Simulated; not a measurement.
# Cs2NaSbCl6: bonding charge in real space, part 2 of 2

Aim: see in Cs2NaSbCl6 how the density differs from that of free atoms, which states sit where, how compression changes the bonding charge, how the functional moves the density and where a hole goes. The geometry is as listed and is not relaxed.

DFT PBE, scalar-relativistic, plane waves, PAW. Earlier steps stand in the parts before.

## Step 5: The cell at 90 % of its volume

Fractional coordinates and the k mesh are kept.

File input.yaml:

```yaml
crystal:
  lattice:
    - [0.0, 5.2907505211, 5.2907505211]
    - [5.2907505211, 0.0, 5.2907505211]
    - [5.2907505211, 5.2907505211, 0.0]
  atoms:
    - { symbol: Cs, position: [0.75, 0.75, 0.75] }
    - { symbol: Cs, position: [0.25, 0.25, 0.25] }
    - { symbol: Na, position: [0.5, 0.5, 0.5] }
    - { symbol: Sb, position: [0.0, 0.0, 0.0] }
    - { symbol: Cl, position: [0.756538, 0.243462, 0.243462] }
    - { symbol: Cl, position: [0.243462, 0.243462, 0.756538] }
    - { symbol: Cl, position: [0.243462, 0.756538, 0.756538] }
    - { symbol: Cl, position: [0.243462, 0.756538, 0.243462] }
    - { symbol: Cl, position: [0.756538, 0.243462, 0.756538] }
    - { symbol: Cl, position: [0.756538, 0.756538, 0.243462] }
basis:
  ecutwfc: 420
  fft_grid_basis: typed
kpoints:
  mp_grid: { grid: [4, 4, 4] }
hamiltonian:
  xc: pbe
scf:
  occupations: { method: gaussian, width: 0.05 }
output:
  forces: true
  stress: true
  eigenvalues: true
  bader: true
  write_density: true
  volumetric_format: npy
  elf: true
```

Started as:

```sh
$ dft run input.yaml --threads 2 --pin off --max-ram 4096MiB --backend cpu --events-out ev --progress --plain --runs-dir out
```

The log of the run:

```text
Warning: RAYON_NUM_THREADS=2 ignored (pool sized by the plan → 2); use --threads N
Engine: dft, aarch64-unknown-linux-gnu
Pseudopotentials: kind: paw
Pseudopotential: Cs, paw, valence charge 9, recommended cutoff 420 eV (normal), Cs.paw
Pseudopotential: Na, paw, valence charge 9, recommended cutoff 420 eV (normal), Na.paw
Pseudopotential: Sb, paw, valence charge 15, recommended cutoff 420 eV (normal), Sb.paw
Pseudopotential: Cl, paw, valence charge 7, recommended cutoff 420 eV (normal), Cl.paw
Functional definition: PBE
  parameter kappa = 0.804
  parameter beta = 0.06672455060314922
  exchange = pbe_x(kappa = kappa, mu = beta*pi^2/3)
  correlation = pbe_c(beta = beta)
Crystal: 10 atoms, lattice volume = 296.198 Å³
Basis set: ecut = 420 eV, 5817 PW (Γ), exchange–correlation on 108×108×108 points (8 copies of the dense FFT grid, shifted against one another)
Bands: 52, of which v1, the nominal top of the filled ones, is band 42 counted from 1 (41 counted from 0)
Symmetry: 48 space group operations
Space group: Fm-3m (ITA 225), of the structure as read, at distance tolerance 6.7e-5 Å
k-points: 8 of 64
Non-local potential: Cs, projectors of the file, l = 0: 3, l = 1: 2, l = 2: 2, l = 3: 2
Non-local potential: Na, projectors of the file, l = 0: 3, l = 1: 2, l = 2: 1
Non-local potential: Sb, projectors of the file, l = 0: 2, l = 1: 2, l = 2: 2, l = 3: 2
Non-local potential: Cl, projectors of the file, l = 0: 2, l = 1: 2, l = 2: 2
PAW form: soft (Blöchl's): semilocal exchange-correlation on the pseudo side does not see the compensation charge
PAW one-centre angular grid: Cs, 194 points (default); XC on 64 Gauss nodes
PAW one-centre angular grid: Na, 110 points (default); XC on 64 Gauss nodes
PAW one-centre angular grid: Sb, 590 points (default); XC on 64 Gauss nodes
PAW one-centre angular grid: Cl, 110 points (default); XC on 64 Gauss nodes
Initial density: superposition of atomic densities (neutral atoms: chi_scale 0, normalization atom), corrected by the library's trained network
Initial wavefunctions: pseudopotential atomic-orbital guess
Functional: x = pbe(κ = 0.804, μ = 0.2195149727645171), c = pbe(β = 0.06672455060314922)
SCF iter   1: F=—  HF=-25804.821838 eV  |F-HF|=—  |Δ(HF+E_count)|=         —  Δρ=5.63e-4  dr2=8.40e-4  ethr=1.77e-3  ⟨swp⟩=12.0  Hψ=2277  notcnv=0  defer=4
preconditioner: auto → Resta (q_TF=auto, 2.211 Å⁻¹)  ε∞=3.2  [insulator: Δε(μ)=3.017 eV  Ē_g=11.416 eV  σ=0.050 eV  W_gap=1.00  n_scr=58 (ndim 8)  ℏωp=17.0 eV  f_vac=0.033  D(μ)=0.00/eV (n_scr^D=0)  ε∞_Penn≈3.2]
SCF iter   2: F=—  HF=-25804.820480 eV  |F-HF|=—  |Δ(HF+E_count)|=   1.36e-3  Δρ=2.80e-4  dr2=2.03e-4  ethr=1.00e-6  ⟨swp⟩=3.0  Hψ=1074  notcnv=0  defer=5
SCF iter   3: F=—  HF=-25804.820534 eV  |F-HF|=—  |Δ(HF+E_count)|=   5.43e-5  Δρ=1.32e-4  dr2=4.82e-5  ethr=2.42e-7  ⟨swp⟩=2.1  Hψ=724  notcnv=0  defer=5
SCF iter   4: F=—  HF=-25804.820460 eV  |F-HF|=—  |Δ(HF+E_count)|=   7.42e-5  Δρ=2.89e-5  dr2=4.92e-6  ethr=5.74e-8  ⟨swp⟩=2.0  Hψ=724  notcnv=0  defer=5
SCF iter   5: F=—  HF=-25804.820459 eV  |F-HF|=—  |Δ(HF+E_count)|=   9.10e-7  Δρ=1.05e-5  dr2=5.67e-7  ethr=5.86e-9  ⟨swp⟩=2.0  Hψ=724  notcnv=0  defer=5
SCF iter   6: F=-25804.820459 eV  HF=-25804.820459 eV  |F-HF|=1.33e-8  |Δ(HF+E_count)|=   1.41e-7  Δρ=2.99e-6  dr2=2.71e-8  ethr=1.19e-10  ⟨swp⟩=19.4  Hψ=2197  notcnv=0
SCF 1 converged in 6 iterations: F = -25804.820459 eV  dr2 = 2.71e-8
SCF converged after 6 iterations
Free energy (F): -25804.820459 eV
Harris-Foulkes:  -25804.820459 eV  (|F-HF|=1.33e-8)
Internal energy: -25804.820459 eV  (E = F + TS)
E sigma→0 (E₀):  -25804.820459 eV
Fermi energy:    5.424698 eV
--- Per-component energies (eV) ---
  E_band       = -643.518664
  E_kinetic    = 1585.878259
  E_local      = -5653.008613  (includes V_loc(G=0)·N_el)
  E_nonlocal   = 707.226654
  E_hartree    = 2202.442642
  E_xc         = -1173.891489
  E_vxc        = -1137.691996  (∫ρ·V_xc dr)
  E_paw        = -18924.458338  (= ΣΔE_a)
  E_vpaw       = -550.802005  (= ΣTr[D̂ρ^β])
  E_aug_tail   = 0.000502  (compensation charges beyond the density's cutoff)
  E_ewald      = -4549.010073
  E_smearing   = -0.000000  (= −TS)
  E_closure    = -0.000000  (closes the sum)
  Σ components = -25804.820459   (vs F -25804.820459, Δ=0.00e0)
--- Forces (eV/Å), atoms counted from 1 ---
  atom   1  Cs    -0.00000000    -0.00000000    -0.00000000
  atom   2  Cs     0.00000000    -0.00000000    -0.00000000
  atom   3  Na     0.00000000    -0.00000000     0.00000000
  atom   4  Sb     0.00000000    -0.00000000     0.00000000
  atom   5  Cl     0.60060168    -0.00000000    -0.00000000
  atom   6  Cl     0.00000000     0.00000000     0.60060168
  atom   7  Cl    -0.60060168     0.00000000     0.00000000
  atom   8  Cl     0.00000000     0.60060168     0.00000000
  atom   9  Cl    -0.00000000    -0.60060168    -0.00000000
  atom  10  Cl     0.00000000    -0.00000000    -0.60060168
  max |Σ_I F_I| component: 2.22e-16 eV/Å
--- Stress (GPa, compression-positive) ---
        3.332664      -0.000000       0.000000
       -0.000000       3.332664       0.000000
       -0.000000      -0.000000       3.332664
  P = ⅓ Tr σ = 3.3327 GPa (33.327 kbar)
--- Band table (eV; the first three rows and the last of 8) ---
  k-point 0: bands = ["-46.6241", "-25.0643", "-25.0643", "-25.0457", "-25.0457", "-25.0457", "-18.5532", "-18.5532", "-18.5532", "-16.3678", "-16.3518", "-11.0760", "-10.3847", "-10.3847", "-10.3847", "-10.1156", "-10.1156", "-4.8388", "-3.3607", "-3.3607", "-3.3607", "-3.2460", "-3.2460", "-3.2460", "-0.5296", "-0.5296", "-0.5296", "1.1361", "1.1361", "1.1361", "1.5389", "1.5389", "1.8513", "1.8513", "1.8513", "2.0892", "2.0892", "2.0892", "2.4341", "2.4341", "2.4341", "2.8868", "7.3075", "7.3075", "7.3075", "8.4163", "8.9333", "8.9333", "9.7601", "9.7601", "9.7601", "10.1874"]
  k-point 1: bands = ["-46.6241", "-25.0643", "-25.0643", "-25.0457", "-25.0457", "-25.0457", "-18.5532", "-18.5532", "-18.5532", "-16.3649", "-16.3536", "-11.0420", "-10.4465", "-10.3677", "-10.3677", "-10.1372", "-10.1372", "-4.7609", "-3.3240", "-3.3240", "-3.2755", "-3.2400", "-3.2400", "-3.1950", "-0.7256", "-0.4237", "-0.4237", "1.0280", "1.1698", "1.1698", "1.3796", "1.3796", "1.6513", "1.7112", "1.7112", "1.9233", "2.0787", "2.0787", "2.2954", "2.2954", "2.3469", "3.3508", "7.1400", "7.6824", "7.6824", "8.9369", "9.3047", "9.3047", "10.0096", "10.1203", "10.1203", "10.3407"]
  k-point 2: bands = ["-46.6241", "-25.0643", "-25.0643", "-25.0457", "-25.0457", "-25.0457", "-18.5533", "-18.5532", "-18.5532", "-16.3587", "-16.3587", "-11.0000", "-10.5159", "-10.3469", "-10.3469", "-10.1626", "-10.1626", "-4.6802", "-3.2619", "-3.2619", "-3.2592", "-3.2592", "-3.1675", "-3.1599", "-0.9079", "-0.2895", "-0.2895", "0.9489", "1.1052", "1.1052", "1.2927", "1.3315", "1.3315", "1.5169", "1.5169", "2.0557", "2.0694", "2.0694", "2.1883", "2.1883", "2.1996", "3.7237", "6.9343", "8.0793", "8.0793", "9.6755", "9.8637", "9.8946", "9.8946", "10.1639", "10.1639", "11.0040"]
  k-point 7: bands = ["-46.6241", "-25.0643", "-25.0643", "-25.0457", "-25.0457", "-25.0457", "-18.5532", "-18.5532", "-18.5532", "-16.3584", "-16.3584", "-10.9845", "-10.4458", "-10.3924", "-10.3924", "-10.1994", "-10.1440", "-4.6407", "-3.2241", "-3.2241", "-3.2212", "-3.2122", "-3.1712", "-3.1669", "-0.5859", "-0.4410", "-0.4410", "0.9300", "0.9300", "0.9330", "1.1981", "1.4254", "1.6374", "1.6374", "1.7230", "1.7230", "1.8050", "1.8448", "1.8672", "2.1969", "2.1969", "3.9148", "7.6860", "7.9609", "7.9609", "10.3082", "10.3082", "10.4973", "10.4973", "10.5645", "10.5911", "10.8599"]
--- Bader charges: 10 sites ---
  site symbol  charge [e]  shift [e]
     0     Cs      0.8717     0.0000
     1     Cs      0.8717     0.0000
     2     Na      0.8614     0.0004
     3     Sb      1.6801     0.0016
     4     Cl     -0.7141     0.0003
     5     Cl     -0.7141     0.0003
     6     Cl     -0.7141     0.0003
     7     Cl     -0.7141     0.0003
     8     Cl     -0.7141     0.0003
     9     Cl     -0.7141     0.0003
  estimated error of the sums over rays = 1.2e-4 e
```

Run time: 32 s. Hardware: 2 threads of Arm Neoverse V1, shared host; peak memory 0.62 GiB.

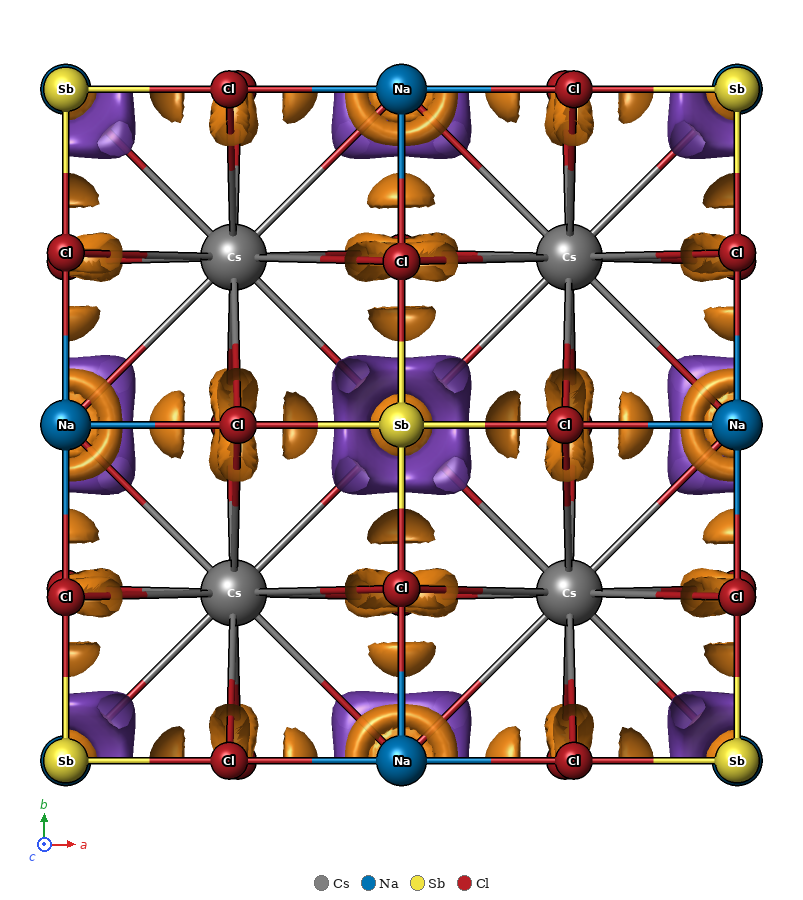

Deformation density (self-consistent density less superposed neutral spherical atoms): orange surfaces at +0.04 and purple ones at −0.04 e/Å³, in the conventional cell seen along the c axis (the regions close to the nuclei are left out).

Read the map: where is density gained and where lost?

Cl–Sb (2.58 Å): Δρ is +0.04 e/Å³ at the midpoint. Cl–Na (2.71 Å): Δρ is +0.009 e/Å³ at the midpoint, with little build-up between the atoms. Cl–Cs (3.74 Å): Δρ is about zero at the midpoint, with little build-up between the atoms. Outside the cores the largest gain is 0.07 e/Å³, 0.9 Å from a Cl nucleus, and the largest loss 0.06 e/Å³, 1.2 Å from an Sb nucleus. In all about 0.17 e an atom is rearranged against the free atoms. Bader charges: Cs +0.87, Na +0.86, Sb +1.68 and Cl −0.71 e.

Does the calculation give a gap?

It is gapped, with a Kohn–Sham gap of 3.0 eV on the k-point mesh.

## Step 6: The same cell with PBEsol

File input.yaml:

```yaml
crystal:
  lattice:
    - [0.0, 5.479864, 5.479864]
    - [5.479864, 0.0, 5.479864]
    - [5.479864, 5.479864, 0.0]
  atoms:
    - { symbol: Cs, position: [0.75, 0.75, 0.75] }
    - { symbol: Cs, position: [0.25, 0.25, 0.25] }
    - { symbol: Na, position: [0.5, 0.5, 0.5] }
    - { symbol: Sb, position: [0.0, 0.0, 0.0] }
    - { symbol: Cl, position: [0.756538, 0.243462, 0.243462] }
    - { symbol: Cl, position: [0.243462, 0.243462, 0.756538] }
    - { symbol: Cl, position: [0.243462, 0.756538, 0.756538] }
    - { symbol: Cl, position: [0.243462, 0.756538, 0.243462] }
    - { symbol: Cl, position: [0.756538, 0.243462, 0.756538] }
    - { symbol: Cl, position: [0.756538, 0.756538, 0.243462] }
basis:
  ecutwfc: 420
  fft_grid_basis: typed
kpoints:
  mp_grid: { grid: [4, 4, 4] }
hamiltonian:
  xc: pbesol
scf:
  occupations: { method: gaussian, width: 0.05 }
output:
  forces: true
  stress: true
  eigenvalues: true
  bader: true
  write_density: true
  volumetric_format: npy
```

Started as:

```sh
$ dft run input.yaml --threads 2 --pin off --max-ram 4096MiB --backend cpu --events-out ev --progress --plain --runs-dir out
```

The log of the run (excerpt; [...] marks lines left out):

```text
Warning: RAYON_NUM_THREADS=2 ignored (pool sized by the plan → 2); use --threads N
[...]
[... 5 set-up lines as earlier in the session ...]
Functional definition: PBEsol
[...]
Crystal: 10 atoms, lattice volume = 329.109 Å³
Basis set: ecut = 420 eV, 6375 PW (Γ), exchange–correlation on 108×108×108 points (8 copies of the dense FFT grid, shifted against one another)
Bands: 52, of which v1, the nominal top of the filled ones, is band 42 counted from 1 (41 counted from 0)
[... 1 set-up line as earlier in the session ...]
[...]
  atom   4  Sb     0.00000000     0.00000000    -0.00000000
  atom   5  Cl    -0.10879357    -0.00000000     0.00000000
  atom   6  Cl     0.00000000    -0.00000000    -0.10879357
  atom   7  Cl     0.10879357     0.00000000     0.00000000
  atom   8  Cl     0.00000000    -0.10879357     0.00000000
[...]
--- Stress (GPa, compression-positive) ---
       -1.304126       0.000000       0.000000
        0.000000      -1.304126       0.000000
        0.000000       0.000000      -1.304126
  P = ⅓ Tr σ = -1.3041 GPa (-13.041 kbar)
--- Band table (eV; the first three rows and the last of 8) ---
[...]
--- Bader charges: 10 sites ---
  site symbol  charge [e]  shift [e]
     0     Cs      0.8831     0.0000
     1     Cs      0.8831     0.0000
     2     Na      0.8738     0.0002
     3     Sb      1.6010     0.0007
     4     Cl     -0.7068     0.0002
     5     Cl     -0.7068     0.0002
     6     Cl     -0.7068     0.0002
     7     Cl     -0.7068     0.0002
     8     Cl     -0.7068     0.0002
     9     Cl     -0.7068     0.0002
  estimated error of the sums over rays = 8.4e-5 e
```

Wall time 31 s (2 threads of Arm Neoverse V1, shared host); peak memory 0.66 GiB.

## Step 7: Removing 0.25 electron a cell

A uniform background keeps the cell neutral, and the atoms stay fixed.

File input.yaml:

```yaml
crystal:
  lattice:
    - [0.0, 5.479864, 5.479864]
    - [5.479864, 0.0, 5.479864]
    - [5.479864, 5.479864, 0.0]
  atoms:
    - { symbol: Cs, position: [0.75, 0.75, 0.75] }
    - { symbol: Cs, position: [0.25, 0.25, 0.25] }
    - { symbol: Na, position: [0.5, 0.5, 0.5] }
    - { symbol: Sb, position: [0.0, 0.0, 0.0] }
    - { symbol: Cl, position: [0.756538, 0.243462, 0.243462] }
    - { symbol: Cl, position: [0.243462, 0.243462, 0.756538] }
    - { symbol: Cl, position: [0.243462, 0.756538, 0.756538] }
    - { symbol: Cl, position: [0.243462, 0.756538, 0.243462] }
    - { symbol: Cl, position: [0.756538, 0.243462, 0.756538] }
    - { symbol: Cl, position: [0.756538, 0.756538, 0.243462] }
total_charge: 0.25
basis:
  ecutwfc: 420
  fft_grid_basis: typed
kpoints:
  mp_grid: { grid: [4, 4, 4] }
hamiltonian:
  xc: pbe
scf:
  occupations: { method: gaussian, width: 0.05 }
output:
  forces: true
  stress: true
  eigenvalues: true
  bader: true
  write_density: true
  volumetric_format: npy
```

Started as:

```sh
$ dft run input.yaml --threads 2 --pin off --max-ram 4096MiB --backend cpu --events-out ev --progress --plain --runs-dir out
```

The log of the run (excerpt; [...] marks lines left out):

```text
Warning: RAYON_NUM_THREADS=2 ignored (pool sized by the plan → 2); use --threads N
[...]
[... 6 set-up lines as earlier in the session ...]
[...]
Crystal: 10 atoms, lattice volume = 329.109 Å³
Basis set: ecut = 420 eV, 6375 PW (Γ), exchange–correlation on 108×108×108 points (8 copies of the dense FFT grid, shifted against one another)
Bands: 52, of which v1, the nominal top of the filled ones, is band 42 counted from 1 (41 counted from 0)
[... 1 set-up line as earlier in the session ...]
[...]
  atom   4  Sb     0.00000000    -0.00000000    -0.00000000
  atom   5  Cl    -0.18682879    -0.00000000     0.00000000
  atom   6  Cl    -0.00000000     0.00000000    -0.18682879
  atom   7  Cl     0.18682879     0.00000000    -0.00000000
  atom   8  Cl     0.00000000    -0.18682879     0.00000000
[...]
--- Stress (GPa, compression-positive) ---
       -0.215749      -0.000000      -0.000000
       -0.000000      -0.215749      -0.000000
       -0.000000      -0.000000      -0.215749
  P = ⅓ Tr σ = -0.2157 GPa (-2.157 kbar)
--- Band table (eV; the first three rows and the last of 8) ---
[...]
--- Bader charges: 10 sites ---
  site symbol  charge [e]  shift [e]
     0     Cs      0.8919     0.0000
     1     Cs      0.8919     0.0000
     2     Na      0.8766     0.0002
     3     Sb      1.6726     0.0008
     4     Cl     -0.6805     0.0002
     5     Cl     -0.6805     0.0002
     6     Cl     -0.6805     0.0002
     7     Cl     -0.6805     0.0002
     8     Cl     -0.6805     0.0002
     9     Cl     -0.6805     0.0002
  estimated error of the sums over rays = 8.7e-5 e
```

Wall time 32 s (2 threads of Arm Neoverse V1, shared host); peak memory 0.67 GiB.

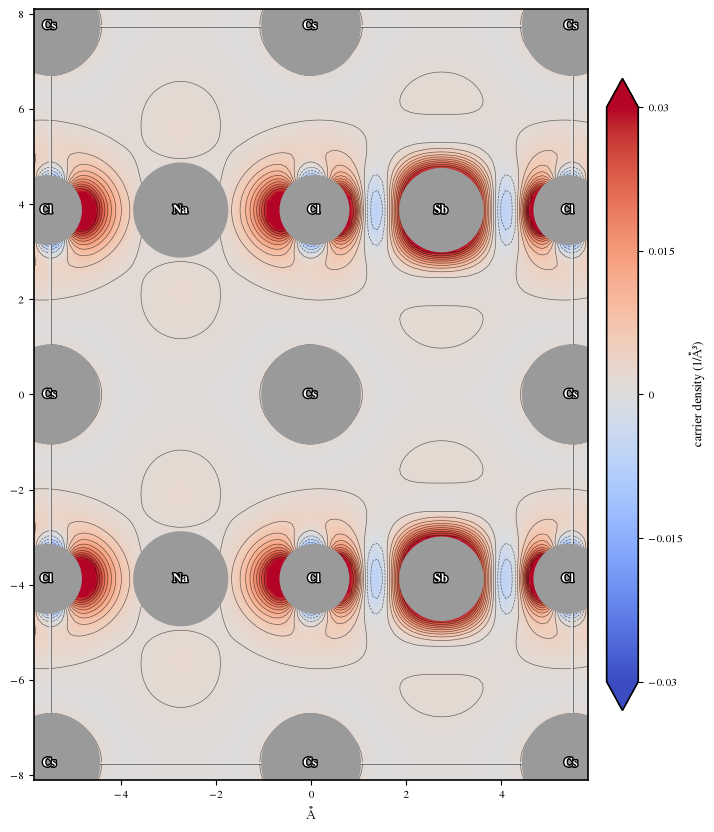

Where the hole sits when 0.25 electron is taken from the 10-atom cell (uniform compensating background, atoms fixed); the change of density for each carrier, counted positive where the carrier is: a map on the (011) plane of the conventional cell, with grey discs over the atomic cores.

Where does the doped charge go?

In space (atomic cells sized by Bader volumes, not orbital character) the change of density that the hole brings, screening included, divides as Cl about 80 %, Sb about 10 %, Cs about 10 % and Na little; this need not match the band edge's orbital character. Outside the cores it is densest at the edge of the Cl core regions. Screening moves a further 0.1 e the other way for each carrier.

## Step 8: Outcome

What follows sums up all 2 parts.

| quantity | value |
| --- | --- |
| gap on the mesh | 3.06 eV |
| pressure | 0.1 GPa |
| Bader charges | Cs +0.89, Na +0.88, Sb +1.64, Cl -0.71 e |
| the top of the valence band | Cl 3p (75 %) and Sb 5s (20 %) |
| the bottom of the conduction band | Sb 5p (65 %), Cl 3p (20 %) and Na 3s (10 %) |
| at 90 % volume | 3.3 GPa, gap 3.02 eV, Bader Cs +0.87, Na +0.86, Sb +1.68, Cl -0.71 e |
| with PBEsol | gap 2.98 eV, -1.3 GPa, 31 s against 32 s |

Cl–Sb (2.67 Å): Δρ is +0.03 e/Å³ at the midpoint. Cl–Na (2.81 Å): Δρ is +0.006 e/Å³ at the midpoint, so little bond charge builds up halfway. Cl–Sb goes from 2.67 to 2.58 Å with the volume, and the deformation density at its midpoint from +0.03 to +0.04 e/Å³. In space (atomic cells sized by Bader volumes, not orbital character) the change of density that the hole brings, screening included, divides as Cl about 80 %, Sb about 10 %, Cs about 10 % and Na little; this need not match the band edge's orbital character. Spin-orbit coupling is left out, which matters for the bands of Sb.

These are semilocal Kohn-Sham gaps, which aren't the measured quantity. Such gaps usually fall short of the measured ones; spin-orbit coupling, left out here, narrows gaps with Sb, so the two errors partly cancel.
